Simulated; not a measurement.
**Single-point calculation of GaN**

GaN (F-43m, 2 atoms in the cell), computed with DFT, LDA, plane waves, PAW, no spin polarisation.

The structure derives from a Materials Project entry. Figures and captions count atoms from 1; the log counts them from 0 in places.

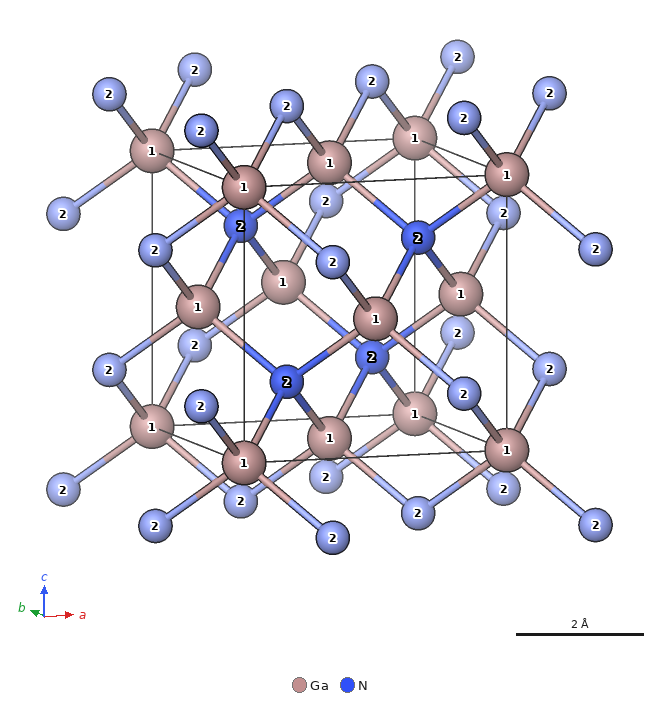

Fig. 1: The structure (ball-and-stick view of the cell 4 times as large as that of the calculation, set on its symmetry axes, seen slightly off an axis; neighbours outside the cell are drawn fainter; atoms are numbered from 1 in the order of the input). Near neighbours in the crystal (not all of them lie inside the picture): Ga has 4 N at 1.90 Å; N has 4 Ga at 1.90 Å.

**Input file**
```yaml
crystal:
  lattice:
    - [0.0, 2.1976864937, 2.1976864937]
    - [2.1976864937, 0.0, 2.1976864937]
    - [2.1976864937, 2.1976864937, 0.0]
  atoms:
    - { symbol: Ga, position: [0.0, 0.0, 0.0] }
    - { symbol: "N", position: [0.75, 0.75, 0.75] }
basis:
  ecutwfc: "200 eV"
kpoints:
  mp_grid: { grid: [10, 10, 10] }
hamiltonian:
  xc: lda
scf:
  occupations: { method: fixed }
  initial_density: { chi_scale: 0.0 }
output:
  forces: true
  eigenvalues: true
  stress: true
```

Run on 1 thread of Intel Xeon @ 2.50GHz (Skylake/Cascade Lake), 189 GiB of memory available, shared host.

Launch command:
```bash
dft run input.yaml --threads 1 --pin off --max-ram 3072MiB --backend cpu --events-out ev --progress --plain --runs-dir out
```

**Log**
```
Warning: basis.ecutwfc = 200 eV is below the records' recommended 420 eV, and the density's cutoff is lower with it unless basis.ecutrho_ratio is high enough to keep the records' density cutoff: compare with a run at a higher cutoff
Engine: dft, x86_64-unknown-linux-gnu
Pseudopotentials: kind: paw
Pseudopotential: Ga, paw, valence charge 13, recommended cutoff 420 eV (normal), Ga.paw
Pseudopotential: N, paw, valence charge 5, recommended cutoff 420 eV (normal), N.paw
Functional definition: SPW92
  exchange = slater_x
  correlation = pw_c
Crystal: 2 atoms, lattice volume = 21.229 Å³
Basis set: ecut = 200 eV, 137 PW (Γ)
Bands: 13, of which v1, the nominal top of the filled ones, is band 9 counted from 1 (8 counted from 0)
Symmetry: 24 space group operations
Space group: F-43m (ITA 216), of the structure as read, at distance tolerance 2.8e-5 Å
k-points: 47 of 1000 (time reversal used)
Non-local potential: Ga, projectors of the file, l = 0: 2, l = 1: 2, l = 2: 3, l = 3: 1
Non-local potential: N, projectors of the file, l = 0: 2, l = 1: 2, l = 2: 1
PAW form: soft (Blöchl's): semilocal exchange-correlation on the pseudo side does not see the compensation charge
PAW frozen core: Ga, regenerated for the run's functional, and the local potential with it (the file was generated under x = pbe(κ = 0.804, μ = 0.2195149727645171), c = pbe(β = 0.06672455060314922))
PAW frozen core: N, regenerated for the run's functional, and the local potential with it (the file was generated under x = pbe(κ = 0.804, μ = 0.2195149727645171), c = pbe(β = 0.06672455060314922))
PAW one-centre angular grid: Ga, 590 points (default); XC on 64 Gauss nodes
PAW one-centre angular grid: N, 110 points (default); XC on 64 Gauss nodes
Initial density: superposition of atomic densities (chi_scale 0, normalization cell)
Initial wavefunctions: pseudopotential atomic-orbital guess
Functional: x = slater, c = lda
SCF iter   1: F=—  HF=-4073.144073 eV  |F-HF|=—  |Δ(HF+E_count)|=         —  Δρ=1.32e-1  dr2=3.78e0  ethr=3.10e-3  ⟨swp⟩=3.8  Hψ=2844  notcnv=0  defer=89
preconditioner: auto → none  [insulator: Δε(μ)=2.139 eV  Ē_g=18.891 eV  n_scr=8 (ndim 8)  ℏωp=34.2 eV  f_vac=0.003  ε∞_Penn≈4.3]
SCF iter   2: F=—  HF=-4070.098308 eV  |F-HF|=—  |Δ(HF+E_count)|=    3.05e0  Δρ=7.99e-2  dr2=7.97e-1  ethr=3.10e-3  ⟨swp⟩=2.8  Hψ=1639  notcnv=0  defer=24
SCF iter   3: F=—  HF=-4069.871626 eV  |F-HF|=—  |Δ(HF+E_count)|=   2.27e-1  Δρ=3.15e-2  dr2=1.15e-1  ethr=3.10e-3  ⟨swp⟩=2.1  Hψ=1051  notcnv=0  defer=91
SCF iter   4: F=—  HF=-4069.851455 eV  |F-HF|=—  |Δ(HF+E_count)|=   2.02e-2  Δρ=8.71e-3  dr2=5.81e-3  ethr=6.39e-4  ⟨swp⟩=2.1  Hψ=962  notcnv=0  defer=92
SCF iter   5: F=—  HF=-4069.843610 eV  |F-HF|=—  |Δ(HF+E_count)|=   7.85e-3  Δρ=1.18e-3  dr2=1.31e-4  ethr=3.23e-5  ⟨swp⟩=2.0  Hψ=1146  notcnv=0  defer=92
SCF iter   6: F=—  HF=-4069.843389 eV  |F-HF|=—  |Δ(HF+E_count)|=   2.22e-4  Δρ=1.63e-4  dr2=1.55e-6  ethr=7.28e-7  ⟨swp⟩=2.0  Hψ=1123  notcnv=0  defer=63
SCF iter   7: F=—  HF=-4069.843388 eV  |F-HF|=—  |Δ(HF+E_count)|=   1.14e-6  Δρ=1.89e-5  dr2=2.61e-8  ethr=5.56e-10  ⟨swp⟩=5.0  Hψ=2716  notcnv=0
SCF iter   8: F=-4069.843388 eV  HF=-4069.843388 eV  |F-HF|=4.82e-11  |Δ(HF+E_count)|=   1.07e-9  Δρ=1.06e-6  dr2=8.54e-11  ethr=1.45e-10  ⟨swp⟩=1.6  Hψ=1833  notcnv=0
SCF 1 converged in 8 iterations: F = -4069.843388 eV  dr2 = 8.54e-11
  greatest PAW one-centre occupation: 0.998 electrons in one spin orbital (limit 2), on the Ga atom at site 0 (counted from 0), in its partial waves of l = 2
```

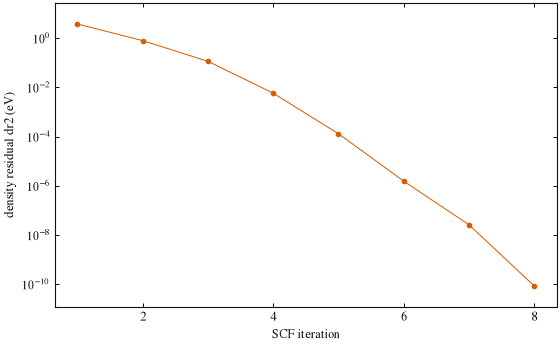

Fig. 2: Convergence of the self-consistent field: density residual dr2 against the SCF iteration. The residual falls at every step.

```
SCF converged after 8 iterations
Free energy (F): -4069.843388 eV
Harris-Foulkes:  -4069.843388 eV  (|F-HF|=4.82e-11)
Internal energy: -4069.843388 eV  (E = F + TS)
E sigma→0 (E₀):  -4069.843388 eV
Fermi energy:    10.609693 eV
--- Per-component energies (eV) ---
  E_band       = -38.521387
  E_kinetic    = 262.278794
  E_local      = -1886.829267  (includes V_loc(G=0)·N_el)
  E_nonlocal   = 512.467807
  E_hartree    = 872.267027
  E_xc         = -132.111482
  E_vxc        = -139.628224  (∫ρ·V_xc dr)
  E_paw        = -2071.911827  (= ΣΔE_a)
  E_vpaw       = -531.281772  (= ΣTr[D̂ρ^β])
  E_aug_tail   = -0.062307  (compensation charges beyond the density's cutoff)
  E_ewald      = -1627.750657
  E_core_change = 1.808524  (= ΣΔE_core)
  E_smearing   = -0.000000  (= −TS)
  E_closure    = -0.000000  (closes the sum)
  Σ components = -4069.843388   (vs F -4069.843388, Δ=0.00e0)
--- Forces (eV/Å), atoms counted from 1 ---
  atom   1  Ga    -0.00000000    -0.00000000     0.00000000
  atom   2  N      0.00000000     0.00000000     0.00000000
  max |Σ_I F_I| component: 1.85e-17 eV/Å
--- Stress (GPa, compression-positive) ---
       23.413770      -0.000000      -0.000000
        0.000000      23.413770       0.000000
       -0.000000       0.000000      23.413770
  P = ⅓ Tr σ = 23.4138 GPa (234.138 kbar)
--- Band table (eV; the first three rows and the last of 47) ---
  k-point 0: bands = ["-7.5179", "-7.5179", "-7.5179", "-6.8328", "-6.8328", "-6.6769", "10.6097", "10.6097", "10.6097", "11.9934", "20.8035", "20.8035", "20.8035"]
  k-point 1: bands = ["-7.7322", "-7.5052", "-7.5052", "-6.9954", "-6.9954", "-6.4426", "9.1241", "10.4322", "10.4322", "12.9497", "20.2979", "20.9955", "20.9955"]
  k-point 2: bands = ["-7.6822", "-7.3239", "-7.3239", "-7.1237", "-7.1237", "-5.8092", "7.2398", "10.2255", "10.2255", "14.1330", "19.7654", "21.3382", "21.3382"]
  k-point 46: bands = ["-7.8723", "-7.2966", "-7.0824", "-7.0683", "-7.0047", "-2.5973", "4.0725", "6.4822", "6.6229", "16.5994", "19.1029", "21.6138", "22.2162"]
```

**Summary**

```tsv
quantity	value
outcome	converged
space group (tolerance 0.01 Å)	F-43m (216)
electrons treated	18
free energy	−4069.8434 eV
Fermi energy	10.610 eV
gap on the k-point mesh	1.38 eV
pressure	23.41 GPa
largest force (length of the vector)	under 0.001 eV/Å
wall time	3.3 s
peak memory	0.25 GiB
```

**Notes**

Settings chosen away from the usual ones: scf.initial_density.chi_scale set to 0.0; basis.ecutwfc set to 200 eV (from 420). These settings are looser than, or depart from, a standard set-up, so the numbers are not reference values for this system. Warnings of the run: the cutoff is below the recommended one.
